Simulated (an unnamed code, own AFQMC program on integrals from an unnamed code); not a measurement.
# BSiH₂ (doublet): AFQMC on the coupled-cluster ladder at distance Si1–B2 = 6.432 Å, cc-pVDZ, part 2 of 2

unnamed code, Gaussian basis, and an in-house AFQMC program on its integrals; all values are calculated; cc-pVDZ, frozen cores.

### Step 12. CCSDT(Q) on ROHF

Contents of in.yaml:

```yaml
crystal:
  periodic: [false, false, false]
  atoms:
    - {symbol: Si, position_ang: [0.000000, 0.000000, 5.137894]}
    - {symbol: B, position_ang: [0.000000, 0.000000, -1.294106]}
    - {symbol: H, position_ang: [0.000000, -1.025810, -1.921895]}
    - {symbol: H, position_ang: [0.000000, 1.025810, -1.921895]}
basis:
  gaussian: {orbitals: cc-pVDZ}
magnetization: {spin_polarized: false, initial_magnetization: 1}
correlation: {method: ccsdt_q, electrons: outside_noble_gas}
```

The run is started by

```console
dft run in.yaml --threads 1 --pin off --events-out ev --progress --plain --max-ram 1382MiB
```

The log of the run (excerpt; [...] marks lines left out):

```text
Functional definition: HF
  name "HF"
  cite "Fock, Z. Phys. 61, 126 (1930) doi:10.1007/BF01340294"
  parent pbe
[...]
730 factors; integrals over basis functions are off by at most 1.4e-7 eV
[...]
mean field -8558.99153635 eV, -314.5371374680 hartree, gradient 4.7e-7 eV, S^2 0.750000; 18 other end points of the search recorded, 0 dependent functions left out
[...]
determinant -8558.99153635 eV, -314.5371374680 hartree, with singles and doubles -8563.69093714 eV, -314.7098372617 hartree
determinant -8558.98977945 eV, -314.5370729031 hartree, with singles and doubles -8563.68977360 eV, -314.7097945023 hartree
determinant -8558.97971368 eV, -314.5367029929 hartree, with singles and doubles -8563.68241639 eV, -314.7095241300 hartree
determinant -8557.12816627 eV, -314.4686598806 hartree, with singles and doubles -8562.06923439 eV, -314.6502407848 hartree
[...]
determinant -8555.82272316 eV, -314.4206857313 hartree, with singles and doubles -8563.27374376 eV, -314.6945056879 hartree
determinant -8555.82272316 eV, -314.4206857313 hartree, with singles and doubles -8564.81852758 eV, -314.7512754462 hartree
unrestricted determinant -8560.73987867 eV, -314.6013878631 hartree, S^2 1.7636
6 core orbitals not correlated: weight in the atoms' cores, before any rotation towards them, 1.000 or more for the frozen orbitals, at most 0.000 for the correlated occupied ones
reference -8556.24280162 eV, -314.4361233299 hartree; 5, 4 occupied and 31, 32 virtual orbitals, 730 factors
second order -6.74225856 eV of doubles, -0.07502705 eV of singles
cycle   1  -8.57463466 eV  change    1.9e-6 eV  update   3.0e-2
[...]
cycle  36  -8.66168442 eV  change   -5.8e-9 eV  update   1.6e-7
perturbative correction -0.00643060 eV, -0.0002363201 hartree
WARN: the results are in doubt because among natural orbitals the method converges to other amplitudes
Total energy: -8564.91091664 eV, -314.7546706814 hartree
In doubt: among natural orbitals the method converges to other amplitudes
```

Run time: 42 s. Hardware: 1 thread of Arm Neoverse V1, shared host; peak memory 0.29 GiB.

From the report: correlation -8.6681 eV; T1 0.336; largest double amplitude 0.14. The program marks this result as in doubt; its last lines say why.

### Step 13. Phaseless AFQMC, CISD trial on ROHF

It reads the integrals that the CCSD(T) run on this determinant wrote.

The run is started by

```console
afqmc ham --method phaseless --trial cisd --walkers 60 --populations 1 --least-time 40 --time-step 0.005 --steps-per-block 50 --equilibration-blocks 40 --max-blocks 300 --target-error 0.00072 --factor-cut 1e-05 --start spin_pure --seed 143 --release-times 0.24,0.51,0.99,1.62,2.4 --release-step 0.03 --release-every 4 --taylor-order 6
```

The log of the run:

```text
orbitals 36  electrons 5 4  factors 235 of 404
reference energy -314.43612391 Eh
CCSD correlation -0.31511025 Eh in 32 cycles, weight of the determinant in the CISD state 0.2361
energy of the start -314.751234 Eh
 block  time / (1/Eh)  mean weight  energy / Eh
     1     0.250  1.0007  -314.741082
     2     0.500  1.0017  -314.738239
     3     0.750  0.9980  -314.737592
     4     1.000  0.9997  -314.737190
     5     1.250  0.9988  -314.740372
     6     1.500  1.0016  -314.740116
     7     1.750  0.9986  -314.741493
     8     2.000  0.9988  -314.749249
     9     2.250  1.0013  -314.751681
    10     2.500  0.9984  -314.751958
    17     4.250  0.9987  -314.748752
    25     6.250  0.9996  -314.754788
    33     8.250  1.0015  -314.752108
    41    10.250  1.0014  -314.752053
    49    12.250  1.0015  -314.775065
    57    14.250  1.0010  -314.745413
    65    16.250  0.9995  -314.770306
    73    18.250  1.0027  -314.760077
    81    20.250  1.0026  -314.749249
    89    22.250  1.0003  -314.773684
    97    24.250  0.9985  -314.763152
   105    26.250  1.0003  -314.738418
   113    28.250  1.0001  -314.750107
   121    30.250  1.0019  -314.751094
   129    32.250  0.9989  -314.747855
   137    34.250  1.0009  -314.763609
   145    36.250  0.9985  -314.758730
   153    38.250  0.9989  -314.718707
   161    40.250  1.0005  -314.764294
   169    42.250  1.0022  -314.748371
   177    44.250  1.0016  -314.751658
   185    46.250  0.9997  -314.743090
   193    48.250  1.0015  -314.769465
   201    50.250  1.0021  -314.729572
   209    52.250  1.0012  -314.760734
   217    54.250  1.0003  -314.733861
   225    56.250  0.9983  -314.761667
   233    58.250  1.0003  -314.755394
   241    60.250  0.9992  -314.743307
   249    62.250  0.9993  -314.743236
   257    64.250  1.0003  -314.760577
   265    66.250  1.0000  -314.769388
   273    68.250  1.0003  -314.762093
   281    70.250  0.9971  -314.735377
   289    72.250  1.0029  -314.749494
   297    74.250  1.0006  -314.738203
   305    76.250  1.0007  -314.785818
   313    78.250  0.9992  -314.748863
   321    80.250  0.9999  -314.757787
   329    82.250  1.0001  -314.734249
   337    84.250  0.9972  -314.757576
blocks merged  error / Eh  count
     1  0.001147  300
     2  0.001504  150
     4  0.001818  75
     8  0.002070  37
    16  0.001997  18
    32  0.001702  9
released: time / (1/Eh)  energy / Eh  error  mean overlap
  0.24  -314.751997  0.002871  0.9983
  0.51  -314.753530  0.002400  0.9960
  0.99  -314.751303  0.002455  0.9919
  1.62  -314.755048  0.002626  0.9822
  2.40  -314.754742  0.003627  0.9834
energy -314.752496 +/- 0.002070 Eh
```

Energy -8564.8517 ± 0.0563 eV. Caveats: constraint bias not in the error; error above the target; other roots.

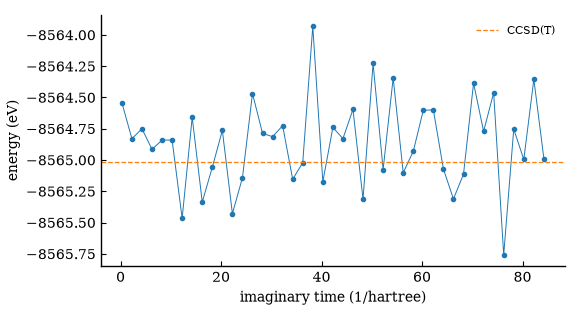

Block energies along the walk.

### Step 14. AFQMC on the ladder

On the UHF determinant, counted from CCSDT(Q) (a yardstick, not exact):

| level | energy (eV) | from CCSDT(Q) (kJ/mol) | statistical error (kJ/mol) |
| --- | --- | --- | --- |
| HF | -8560.7399 | +402.5 |  |
| MP2 | -8563.7703 | +110.2 |  |
| CCSD | -8564.8299 | +7.9 |  |
| CCSD(T) | -8564.8893 | +2.2 |  |
| CCSDT(Q) | -8564.9120 | 0.0 |  |
| Phaseless AFQMC, CISD trial, step 0.005, 60 walkers | -8564.8983 | +1.3 | 0.5 |

On the ROHF determinant, counted from CCSDT(Q) (a yardstick, not exact):

| level | energy (eV) | from CCSDT(Q) (kJ/mol) | statistical error (kJ/mol) |
| --- | --- | --- | --- |
| HF | -8556.2428 | +836.3 |  |
| MP2 | -8563.0600 | +178.6 |  |
| CCSD | -8564.8174 | +9.0 |  |
| CCSD(T) | -8565.0177 | -10.3 |  |
| CCSDT(Q) | -8564.9109 | 0.0 |  |
| Phaseless AFQMC, CISD trial, step 0.005, 60 walkers | -8564.8517 | +5.7 | 5.4 |

The functionals' totals stand on their own zeros and serve differences with other points: PBE -8574.048 eV; r2SCAN -8578.249 eV; PBE0 -8575.175 eV; B3LYP -8580.351 eV; wB97M-V -8578.322 eV; B2PLYP -8575.366 eV.

### Step 15. What came out

What follows sums up all 2 parts.

| quantity | value |
| --- | --- |
| CCSD(T) on UHF from CCSDT(Q) | +2.2 kJ/mol |
| Phaseless AFQMC, CISD trial on UHF from CCSDT(Q) | +1.3 ± 0.5 kJ/mol |
| CCSD(T) on ROHF from CCSDT(Q) | -10.3 kJ/mol |
| Phaseless AFQMC, CISD trial on ROHF from CCSDT(Q) | +5.7 ± 5.4 kJ/mol |

In words: On UHF the phaseless walk with the CISD trial lies +1.3 kJ/mol from CCSDT(Q), within three error bars. On ROHF the phaseless walk with the CISD trial lies +5.7 kJ/mol from CCSDT(Q), within three error bars. Error bars are statistical and leave out the constraint, the time step and what remains of the start.
